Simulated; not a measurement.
# NaBi (P4/mmm): phonons and vibrational spectra, part 3 of 3

Aim: the vibrations of NaBi (P4/mmm), their spectra, and whether the structure is stable.

DFT PBEsol, scalar-relativistic, plane waves, PAW; PAW set soft_1.

So far. Step 3 (Tight relaxation): The forces vanish by symmetry and the pressure is -0.002 GPa, within the tolerances set. The cell now holds 27.79 Å³/atom. Step 4 (Zone-centre response): Before it was imposed, the acoustic sum rule was missed by 1.6e-5 eV/Å². Small misses are needed for a sound result but don't prove that mesh and cutoff are converged. The lowest optical mode is real, 102 cm⁻¹. The relaxed cell has a = 3.378, c = 4.871 Å (conventional setting).

## (5) Response at finite wavevector

Stability and thermal properties need the whole zone. Linear response on a 4×4×2 q mesh gives force constants as far as a supercell of that size would.

input.yaml reads:

```yaml
crystal:
  lattice:
    - [3.3776781466, 0.0, 0.0]
    - [0.0, 3.3776781466, 0.0]
    - [0.0, 0.0, 4.8712213389]
  atoms:
    - { symbol: Na, position: [0.5, 0.5, 0.5] }
    - { symbol: Bi, position: [0.0, 0.0, 0.0] }
kpoints:
  mp_grid: { grid: [16, 16, 10] }
hamiltonian:
  xc: pbesol
  pseudopotentials: { kind: paw, paw: { folder: soft_1 }, xc_functional: pbe }
scf:
  occupations: { method: methfessel_paxton, width: 0.2 }
output:
  eigenvalues: true
phonons:
  method: dfpt
  qmesh: [4, 4, 2]
  temperatures: { t_max: 1000, t_step: 50 }
  qpath:
    path:
      - [[0.0, 0.0, 0.0], [0.0, 0.5, 0.0], [0.5, 0.5, 0.0], [0.0, 0.0, 0.0], [0.0, 0.0, 0.5], [0.0, 0.5, 0.5], [0.5, 0.5, 0.5], [0.0, 0.0, 0.5]]
      - [[0.0, 0.5, 0.0], [0.0, 0.5, 0.5]]
      - [[0.5, 0.5, 0.0], [0.5, 0.5, 0.5]]
    npoints: 10
```

The run is started by

```sh
$ dft run input.yaml --threads 4 --pin off --max-ram 15360MiB --backend cpu --events-out ev --progress --plain --runs-dir out
```

Numbers of over 12 decimals in the logs are rounded to 6 here.

Output:

```text
[...]
Crystal: 2 atoms, lattice volume = 55.574 Å³
Basis set: ecut = 420 eV, 1073 PW (Γ), exchange–correlation on 48×48×72 points (8 copies of the dense FFT grid, shifted against one another)
Bands: 16, of which v1, the nominal top of the filled ones, is band 12 counted from 1 (11 counted from 0)
Symmetry: 16 space group operations
k-points: 270 of 2560
[...]
SCF iter   1: F=—  HF=-13721.626298 eV  |F-HF|=—  |Δ(HF+E_count)|=         —  Δρ=4.39e-2  dr2=1.51e0  ethr=3.10e-3  ⟨swp⟩=5.0  Hψ=23319  notcnv=0
[...]
SCF iter  12: F=-13720.974809 eV  HF=-13720.974809 eV  |F-HF|=0.00e0  |Δ(HF+E_count)|=  3.64e-12  S|Δr|=    0.00e0  Δρ=5.49e-8  dr2=1.50e-12  ethr=1.00e-12  ⟨swp⟩=5.8  Hψ=17087  notcnv=0
[...]
SCF 1 converged in 12 iterations: F = -13720.974809 eV  dr2 = 1.50e-12
[...]
SCF iter   3: F=-13720.974809 eV  HF=-13720.974809 eV  |F-HF|=1.64e-11  |Δ(HF+E_count)|=  3.09e-11  S|Δr|=    0.00e0  Δρ=1.32e-7  dr2=7.13e-12  ethr=1.00e-12  ⟨swp⟩=4.2  Hψ=12796  notcnv=0
SCF 2 converged in 3 iterations: F = -13720.974809 eV  dr2 = 7.13e-12
phonons: the bands overlap, so this run is a metal and interpolates without the dipole-dipole term. If the crystal is really an insulator or semiconductor, its LO-TO splitting is missing
NSCF: frozen V_eff on 270 k-points
WARN: eigensolver did not converge in 8 slots of this pass, the one above among them; of largest residual over every band (k=52): 1 band(s) unlocked (lowest unlocked band 15, counted from 0; max residual 1.60e-4 eV among the unlocked bands, 1.60e-4 eV over every band); of lowest unlocked band (k=5): band 15
[...]
DFPT response loops at q = (0, 0, 0) (fractional): preconditioner auto → Kerker (q_TF=auto, 2.372 Å⁻¹) (partly filled bands, converged f_vac=0.000); β = 1.00, the filter's whole step (`scf.mixing.beta` (0.50) is not read by the response loops under this deck's `scf.mixing.preconditioner`; to damp them name `kerker` or `kerker_dos`, under which they read `scf.mixing.beta`, and type it under 1.00, their step now; both keys bind the ground state too); Broyden in place of MSR1
[...]
SCF converged after 12 iterations
[...]
Free energy (F): -13720.974809 eV
[...]
Internal energy: -13720.974392 eV  (E = F + TS)
E sigma→0 (E₀):  -13720.974705 eV
Entropy (-TS):   -0.000417 eV (-0.209 meV/atom)
Fermi energy:    7.724707 eV
[...]
--- Band table (eV; the first three rows and the last of 270) ---
  k-point 0: bands = [... 8 lower, -14.5857, -4.2546, 5.7004, 8.1794, 10.8363, 10.8363, 14.1207, 14.6367]
  k-point 1: bands = [... 8 lower, -14.5856, -4.2379, 5.3091, 8.7378, 10.8515, 10.8515, 14.1566, 14.6878]
  k-point 2: bands = [... 8 lower, -14.5855, -4.1933, 4.6237, 9.9253, 10.8919, 10.8919, 14.2558, 14.8410]
  k-point 269: bands = [... 8 lower, -14.5251, -0.9197, 5.3932, 5.3932, 7.6228, 10.8011, 11.3641, 11.3641]
--- Phonons (Γ-DFPT): 4 representative perturbations + reference (Σ response iterations 12) ---
  ASR residual: 1.670e-5 → 0.000e0 eV/Å²; symmetrization residual: 3.669e-6 eV/Å²
  ASR residual per site (eV/Å²): 1.67e-5 1.27e-5
  Γ frequencies (cm⁻¹): 0.00 0.00 0.00 102.14 102.14 161.65
--- Phonons (arbitrary-q DFPT): 12 irreducible q on the 4×4×2 mesh ---
  q = [0.0000, 0.0000, 0.0000] (star 1, of the zone-centre solve; hermiticity 3.69e-6, symmetrization 3.09e-12): -0.00 -0.00 0.00 102.14 102.14 161.65
  q = [0.0000, 0.0000, -0.5000] (star 1, 4 solved perturbations in 1512 linear systems a pass and spin channel, the states on 486 of 2560 k-point pairs; hermiticity 9.20e-14, symmetrization 3.86e-12): 32.07 32.07 58.02 94.50 94.50 146.85
  q = [0.0000, 0.2500, 0.0000] (star 4, 6 solved perturbations on 864 of 2560 k-point pairs; hermiticity 2.69e-6, symmetrization 8.95e-14): 28.32 34.90 60.25 94.86 139.13 154.11
[...]
sum rule: each row above includes the acoustic sum rule's correction from the zone centre's row sums; it moved no ω² by more than (0.44 cm⁻¹)²
  mesh force constants: q→R imaginary residual 4.13e-18; ASR residual 1.670e-5 → 0.000e0 eV/Å²; symmetrization residual 8.882e-16 eV/Å²
  interpolated dispersion: 93 rows × 6 modes
  density of states and harmonic sums: on the 20×20×14 q-mesh, interpolated from the force constants of a 4×4×2 supercell (no non-analytic term)
  largest difference from the sums on the solved wave vectors: F 5.25e-2 eV, S 7.07e-5 and C_V 1.82e-5 eV/K
  zero-point energy: 0.034667 eV/cell   skipped modes (ω ≤ 0): 9, of them read as no rigid motion or as one in doubt: 6 (7.143e-3 modes/cell left out, lowest -13.13 cm⁻¹)   left out of the sums: 1.28e-3 of the cell's modes: C_V's classical limit lies that fraction below 3 k_B per atom; for a crystal, a wire or a layer, F and S can be off by more, and a phonons.interpolated_qmesh denser along its periods is the remedy for the sampling
```

The job ended after 10 min (4 threads of Arm Neoverse V2, shared host; peak memory 3.1 GiB).

This step gave:

```
sum-rule residual before enforcement                    : 1.67e-5 eV/Å²
lowest frequency on the path                            : -13.13 cm⁻¹
highest frequency on the path or at a solved wavevector : 171.9 cm⁻¹
lowest mode on the q mesh (acoustic modes at Γ apart)   : -13.13 cm⁻¹
```

Frequencies (cm⁻¹) solved at each irreducible wavevector; negative means imaginary. Frequencies by wavevector, by row:

| q in reciprocal lattice units | star | mode 1 | mode 2 | mode 3 | mode 4 | mode 5 | mode 6 |
| --- | --- | --- | --- | --- | --- | --- | --- |
| 0 0 0 | 1 | 0 | 0 | 0 | 102.1 | 102.1 | 161.7 |
| 0 0 -0.5 | 1 | 32.1 | 32.1 | 58 | 94.5 | 94.5 | 146.8 |
| 0 0.25 0 | 4 | 28.3 | 34.9 | 60.2 | 94.9 | 139.1 | 154.1 |
| 0 0.25 -0.5 | 4 | 40.5 | 48.6 | 52.5 | 90.3 | 137.8 | 152.2 |
| 0 -0.5 0 | 2 | 40.5 | 51 | 52.1 | 85 | 143.3 | 171.9 |
| 0 -0.5 -0.5 | 2 | 38.1 | 44.6 | 52.4 | 86 | 151.4 | 168.8 |
| 0.25 0.25 0 | 4 | 49.6 | 58.2 | 69.8 | 135.9 | 136.4 | 149.1 |
| 0.25 0.25 -0.5 | 4 | 55.1 | 57.6 | 66 | 132.3 | 136.1 | 151.8 |
| 0.25 -0.5 0 | 4 | 11.3 | 60.2 | 63.4 | 129.6 | 141.6 | 168.6 |
| 0.25 -0.5 -0.5 | 4 | -13.1 | 56.1 | 69.1 | 129.1 | 144.8 | 165.6 |
| -0.5 -0.5 0 | 1 | 41.2 | 41.2 | 57 | 139.9 | 162.4 | 162.4 |
| -0.5 -0.5 -0.5 | 1 | 48.5 | 48.5 | 58.7 | 138.1 | 161.1 | 161.1 |

Interpolated from a 4×4×2 q mesh. The phonon branches at the labelled points (cm⁻¹):

| point | branch 1 | branch 2 | branch 3 | branch 4 | branch 5 | branch 6 |
| --- | --- | --- | --- | --- | --- | --- |
| Γ | 0 | 0 | 0 | 102 | 102 | 162 |
| X | 40 | 51 | 52 | 85 | 143 | 172 |
| M | 41 | 41 | 57 | 140 | 162 | 162 |
| Γ | 0 | 0 | 0 | 102 | 102 | 162 |
| Z | 32 | 32 | 58 | 94 | 94 | 147 |
| R | 38 | 45 | 52 | 86 | 152 | 169 |
| A | 48 | 48 | 59 | 138 | 161 | 161 |
| Z | 32 | 32 | 58 | 94 | 94 | 147 |
| jump to X | 40 | 51 | 52 | 85 | 143 | 172 |
| R | 38 | 45 | 52 | 86 | 152 | 169 |
| jump to M | 41 | 41 | 57 | 140 | 162 | 162 |
| A | 48 | 48 | 59 | 138 | 161 | 161 |

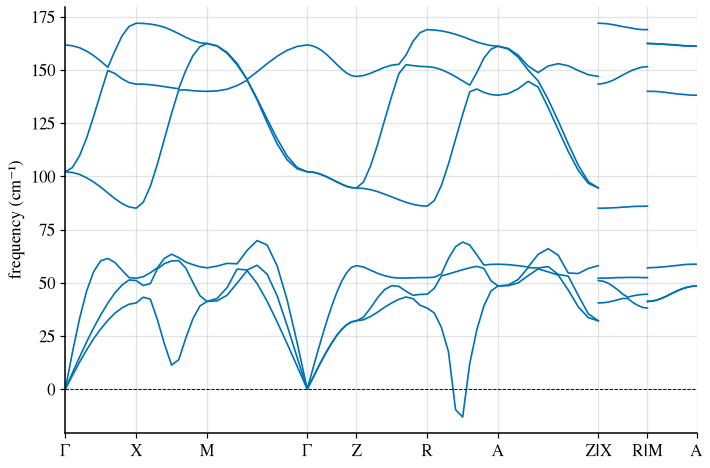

Phonon branches along the path.

The phonon density of states has structure finer than the step of the table below, so its rows give means over 20 cm⁻¹, whole bins alone (the curve runs from -13 to 173 cm⁻¹). Peaks (cm⁻¹: height): 45.0: 0.0812, 57.0: 0.155, 153.0: 0.110.

Tetrahedra on a 20×20×14 mesh, mean over bins of 2 cm-1. Interpolated from a 4×4×2 q mesh. Table of phonon density of states by wavenumber; means over each step:

| wavenumber (cm⁻¹) | phonon density of states (1/cm⁻¹/cell) |
| --- | --- |
| 0 | 8.6e-4 |
| 20 | 0.0114 |
| 40 | 0.0559 |
| 60 | 0.0816 |
| 80 | 0.00356 |
| 100 | 0.0246 |
| 120 | 0.0180 |
| 140 | 0.0485 |
| 160 | 0.0540 |

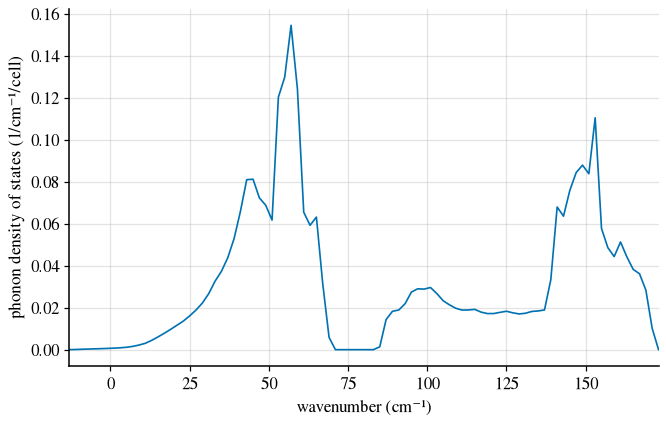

Phonon density of states, plotted against wavenumber.

The partial phonon density of states has structure finer than the step of the table below, so its rows give means over 10 cm⁻¹, whole bins alone (the curve runs from -18 to 186 cm⁻¹). Peaks (cm⁻¹: height): Bi 56.6: 0.135; Na 100.3: 0.0315, 150.5: 0.0883.

Phonopy on the run's constants, 17x17x11 mesh, Gaussian sigma 2.0 cm-1. Interpolated from a 4×4×2 q mesh. Table of partial phonon density of states by wavenumber; means over each step; values in 1/cm⁻¹/cell:

| wavenumber (cm⁻¹) | Bi | Na |
| --- | --- | --- |
| -10 | 5.3e-4 | 1.9e-5 |
| 0 | 5.6e-4 | 2.8e-5 |
| 10 | 0.00362 | 1.9e-4 |
| 20 | 0.00910 | 5.8e-4 |
| 30 | 0.0257 | 0.00141 |
| 40 | 0.0546 | 0.00254 |
| 50 | 0.0854 | 0.00282 |
| 60 | 0.0952 | 0.00165 |
| 70 | 0.0162 | 1.8e-4 |
| 80 | 1.0e-5 | 9.7e-4 |
| 90 | 3.8e-4 | 0.0174 |
| 100 | 0.00112 | 0.0262 |
| 110 | 6.9e-4 | 0.0191 |
| 120 | 5.2e-4 | 0.0170 |
| 130 | 3.9e-4 | 0.0181 |
| 140 | 7.5e-4 | 0.0445 |
| 150 | 0.00371 | 0.0806 |
| 160 | 0.00149 | 0.0469 |
| 170 | 3.5e-4 | 0.0199 |
| 180 | 6.0e-7 | 7.3e-5 |

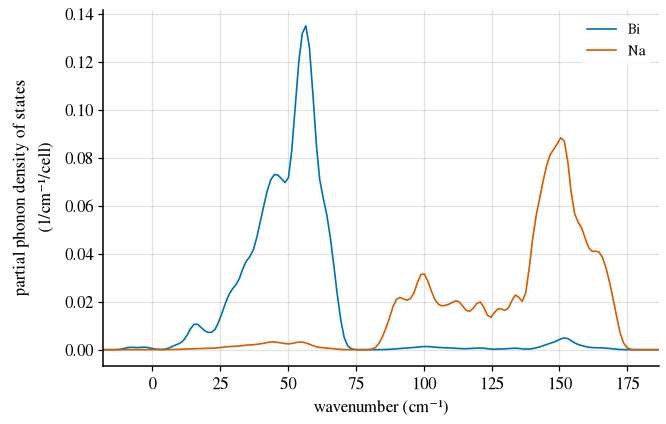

Partial phonon density of states, plotted against wavenumber.

Second derivatives of the energy by pair, one row for each kind of neighbour of each atom listed. Each entry sums the pair over the periodic images of the supercell that the q mesh stands for, and in a polar crystal it holds the long-range dipole part too. Force constants by pair, by row:

| atom | neighbour | distance (Å) | third of the trace (eV/Å²) | along the pair's line (eV/Å²) |
| --- | --- | --- | --- | --- |
| Na1 | itself | 0 | 1.598 | – |
| Na1 | Na | 3.378 | -0.1071 | -0.4043 |
| Na1 | Bi | 3.411 | -0.1454 | -0.4834 |
| Na1 | Na | 4.777 | -0.0029 | -0.008 |
| Na1 | Na | 4.871 | 0.0136 | -0.0022 |
| Na1 | Bi | 5.87 | -0.002 | -0.025 |
| Na1 | Na | 5.928 | 0.0028 | 0.0013 |
| Na1 | Na | 6.755 | -0.004 | 9.00e-4 |
| Na1 | Na | 6.822 | 0.0016 | 0.0032 |
| Bi2 | itself | 0 | 2.372 | – |
| Bi2 | Bi | 3.378 | -0.0532 | 0.0056 |
| Bi2 | Na | 3.411 | -0.1454 | -0.4834 |
| Bi2 | Bi | 4.777 | -0.0433 | -0.1275 |
| Bi2 | Bi | 4.871 | -0.0822 | -0.1475 |
| Bi2 | Na | 5.87 | -0.002 | -0.025 |
| Bi2 | Bi | 5.928 | -5.00e-4 | -0.0227 |
| Bi2 | Bi | 6.755 | -0.3699 | -1.114 |
| Bi2 | Bi | 6.822 | 0.0133 | 0.0063 |

Symmetry leaves 12 wavevectors to solve. The lowest mode among them, the acoustic zeros apart, lies at q = (0.25, -0.5, -0.5) and is imaginary, 13.1i cm⁻¹, so the energy falls along it.

## (6) Summary of results

```yaml
space_group_after_relaxation_within_0p01_a: P4/mmm
volume_per_atom: 27.8 Å³
electronic_character: no gap on this mesh
highest_optical_mode_at_the_zone_centre_no_lo_to_term: 162 cm⁻¹
lowest_optical_zone_centre_mode: 102 cm⁻¹
lowest_mode_on_the_q_mesh_acoustic_modes_at_gamma_apart: -13.1 cm⁻¹
highest_frequency_on_the_path_or_at_a_solved_wavevector: 172 cm⁻¹
imaginary_modes_on_the_4x4x2_q_mesh: yes
```

In words: Modes are clearly imaginary (beyond 10i cm⁻¹) at 1 of the 12 irreducible wavevectors, most at q = (0.25, -0.5, -0.5) (13.1i cm⁻¹), so this structure is not a minimum of the energy. The optical modes at Γ span 102 to 162 cm⁻¹. The highest mode in this list at Γ, 161.7 cm⁻¹, is mostly motion of Na (90 % of the kinetic energy). With no gap, or one that is small against the smearing, the frequencies hang on the k mesh and the smearing, most of all near Kohn anomalies. Spin-orbit coupling is left out, which can matter for the heavy elements here. The PAW files were made for PBE and serve the other functionals too. A phonon run warned that its eigensolver left some bands unconverged in a pass. These are harmonic frequencies at zero temperature: anharmonic shifts, linewidths and thermal expansion are left out.

[Logs are printed without paths, hosts, clocks, repeated set-up lines and the standing remarks that a program may print on its own settings, such as how far it seeks lower states.]

[Hosts, paths, dates, database ids (printed as entryN), source tags and the programs' standing remarks are cut or masked in the printed files.]
